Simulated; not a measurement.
**Geometry relaxation of NH₃**

NH₃, computed with RKS PBE0-D4/def2-TZVP.

Figures and captions count atoms from 1; the log counts them from 0 in places.

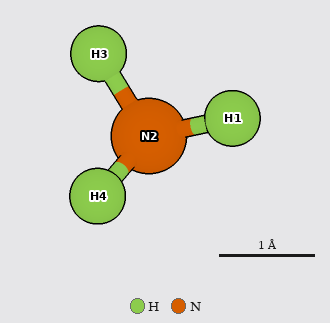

Fig. 1: The input geometry (ball-and-stick view, seen at a tilt; atoms are numbered from 1 in the order of the input). Bond lengths as drawn: H–N 1.01 to 1.02 Å.

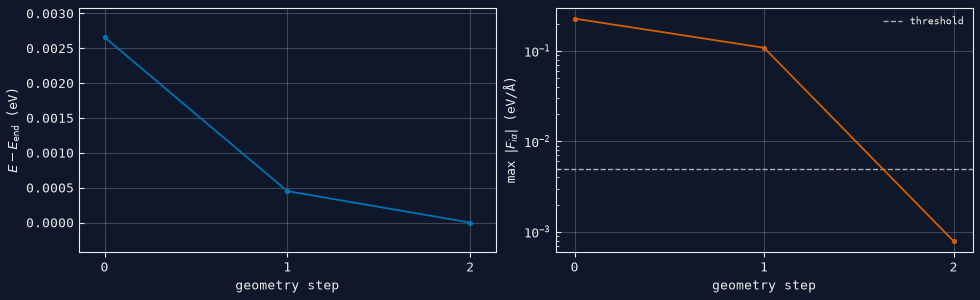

Fig. 2: Progress of the relaxation, step by step (the first geometry is step 0 here and step 1 in the log). The energy falls by 0.003 eV in 2 geometry steps. The largest force component goes from 0.23 to 0.00079 eV/Å. The largest moves after the best rigid fit, 0.010 Å, are those of H1, H3 and H4. By element the largest moves are H 0.010 Å, N 0.007 Å. (Atoms are counted from 1 in the order of the input.)

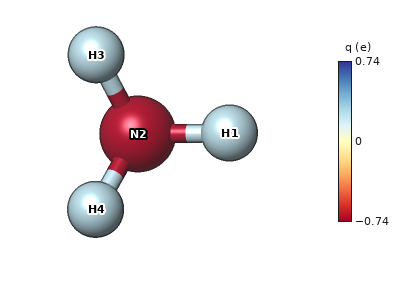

Fig. 3: Mulliken charges, as the colour of each atom (ball-and-stick view, seen on its broad side; atoms are numbered from 1 in the order of the input; Mulliken charges depend strongly on the basis). By element: H +0.23 and N −0.70 e.

The input and output of the run follow.

Input file:
```yaml
crystal:
  periodic: [false, false, false]
  atoms:
    - {symbol: H, position_ang: [0.435460, 1.951526, -0.702796]}
    - {symbol: N, position_ang: [0.140198, 1.176027, -1.285799]}
    - {symbol: H, position_ang: [0.846754, 1.036117, -2.001725]}
    - {symbol: H, position_ang: [-0.699695, 1.459353, -1.781424]}
basis:
  gaussian: {orbitals: def2-TZVP}
hamiltonian: {xc: pbe0, dispersion: d4}
relax: {f_tol: 0.005, max_steps: 200}
```

Run as:
```bash
dft run in.yaml --threads 4 --pin off --events-out ev --progress --plain --max-ram 9574MiB
```

The program's output:
```
Functional definition: PBE0
  name "PBE0"
  cite "Adamo & Barone, J. Chem. Phys. 110, 6158 (1999) doi:10.1063/1.478522"
  cite "Perdew, Burke & Ernzerhof, Phys. Rev. Lett. 77, 3865 (1996) doi:10.1103/PhysRevLett.77.3865"
  parent pbe
  parameter a = 0.25
  parameter kappa = 0.804
  parameter beta = 0.06672455060314922
  exchange = (1 - a)*pbe_x(kappa = kappa, mu = beta*pi^2/3) + a*exact_x
  correlation = pbe_c(beta = beta)
287 factors; their error is unknown
mean field evaluation 1: about -1532.4741 eV, gradient 5.4e1 eV
mean field evaluation 2: about -1527.9944 eV, gradient 6.8e1 eV
mean field evaluation 4: about -1537.7985 eV, gradient 1.4e-1 eV
mean field evaluation 8: about -1537.7966 eV, gradient 2.2e-1 eV
mean field -1537.79663902 eV, -56.5129841279 hartree, gradient 3.7e-6 eV, S^2 0.000000; 0 other end points of the search recorded, 0 dependent functions left out
the calculation of the forces begins
reference -1537.79665532 eV, -56.5129847269 hartree; 5, 5 occupied and 44, 44 virtual orbitals, 287 factors
relax step   1: F+E_penalty+E_count = -1537.80576708 eV  Δ(F+E_penalty+E_count) = +0.000e0 eV  max|allowed force component| = 2.283e-1 eV/Å  Δτ_max = 0.0000 Å  (22 SCF iters, accepted)
these checks for a lower state are left out or cut short: starts, cluster_reference, orbital_swaps, neighbouring_geometries, increment
287 factors; their error is unknown
mean field evaluation 16: about -1537.8003 eV, gradient 4.3e-1 eV
mean field -1537.79885711 eV, -56.5130656415 hartree, gradient 8.6e-6 eV, S^2 0.000000; 0 other end points of the search recorded, 0 dependent functions left out
the calculation of the forces begins
reference -1537.79887339 eV, -56.5130662395 hartree; 5, 5 occupied and 44, 44 virtual orbitals, 287 factors
relax step   2: F+E_penalty+E_count = -1537.80797579 eV  Δ(F+E_penalty+E_count) = -2.209e-3 eV  max|allowed force component| = 1.087e-1 eV/Å  Δτ_max = 0.0064 Å  (26 SCF iters, accepted)
these checks for a lower state are left out or cut short: starts, cluster_reference, orbital_swaps, neighbouring_geometries, increment
287 factors; their error is unknown
mean field -1537.79931142 eV, -56.5130823370 hartree, gradient 8.6e-6 eV, S^2 0.000000; 0 other end points of the search recorded, 0 dependent functions left out
the calculation of the forces begins
reference -1537.79932768 eV, -56.5130829346 hartree; 5, 5 occupied and 44, 44 virtual orbitals, 287 factors
relax step   3: F+E_penalty+E_count = -1537.80842725 eV  Δ(F+E_penalty+E_count) = -4.515e-4 eV  max|allowed force component| = 7.889e-4 eV/Å  Δτ_max = 0.0042 Å  (25 SCF iters, accepted)
287 factors; their error is unknown
mean field evaluation 32: about -1537.7993 eV, gradient 2.2e-1 eV
mean field -1537.79931142 eV, -56.5130823370 hartree, gradient 8.6e-6 eV, S^2 0.000000; 1 other end points of the search recorded, 0 dependent functions left out
the calculation of the forces begins
reference -1537.79932768 eV, -56.5130829346 hartree; 5, 5 occupied and 44, 44 virtual orbitals, 287 factors
Total energy: -1537.80844352 eV, -56.5134179352 hartree
Atom 0 at     0.433357     1.948498    -0.711837 Å, force     0.000018     0.000003     0.000130 eV/Å
Atom 1 at     0.138369     1.172101    -1.291054 Å, force    -0.000006     0.000206    -0.000436 eV/Å
Atom 2 at     0.853546     1.038280    -1.995257 Å, force     0.000777    -0.000319     0.000041 eV/Å
Atom 3 at    -0.702554     1.464144    -1.773596 Å, force    -0.000789     0.000110     0.000265 eV/Å
Dipole moment:     0.052941     0.292353    -0.190025 e Å
```

Trajectory as extended XYZ (Å, eV, eV/Å), 3 frames, from step=1 to step=3:
```
4
Properties=species:S:1:pos:R:3:forces:R:3 step=1 energy=-1537.80577
H     0.4355    1.9515   -0.7028   -0.0271  -0.0376  -0.1192
N     0.1402    1.1760   -1.2858   -0.0429  -0.0377  -0.2283
H     0.8468    1.0361   -2.0017    0.0132   0.0437   0.1770
H    -0.6997    1.4594   -1.7814    0.0568   0.0316   0.1706
4
Properties=species:S:1:pos:R:3:forces:R:3 step=2 energy=-1537.80798
H     0.4340    1.9494   -0.7087    0.0001   0.0132  -0.0249
N     0.1392    1.1737   -1.2885   -0.0268  -0.0412  -0.1087
H     0.8502    1.0377   -1.9978    0.0183   0.0127   0.0661
H    -0.7007    1.4622   -1.7768    0.0084   0.0153   0.0675
4
Properties=species:S:1:pos:R:3:forces:R:3 step=3 energy=-1537.80843
H     0.4334    1.9485   -0.7118    0.0000   0.0000   0.0001
N     0.1384    1.1721   -1.2911    0.0000   0.0002  -0.0004
H     0.8535    1.0383   -1.9953    0.0008  -0.0003   0.0000
H    -0.7026    1.4641   -1.7736   -0.0008   0.0001   0.0003
```

Key numbers:

| quantity | value |
| --- | --- |
| outcome | converged |
| total energy | −1537.8084 eV |
| mean-field energy | −1537.7993 eV |
| dispersion energy | −0.0091 eV |
| SCF solution under orbital rotations | stable |
| largest force (length of the vector) at the end | 0.001 eV/Å |
| dipole moment | 1.69 D |
| hardware | 4 threads of Arm Neoverse V1, 23 GiB of memory available, shared host |
| wall time | 0.65 s (CPU time 1.9 s) |
| peak memory | 0.48 GiB |
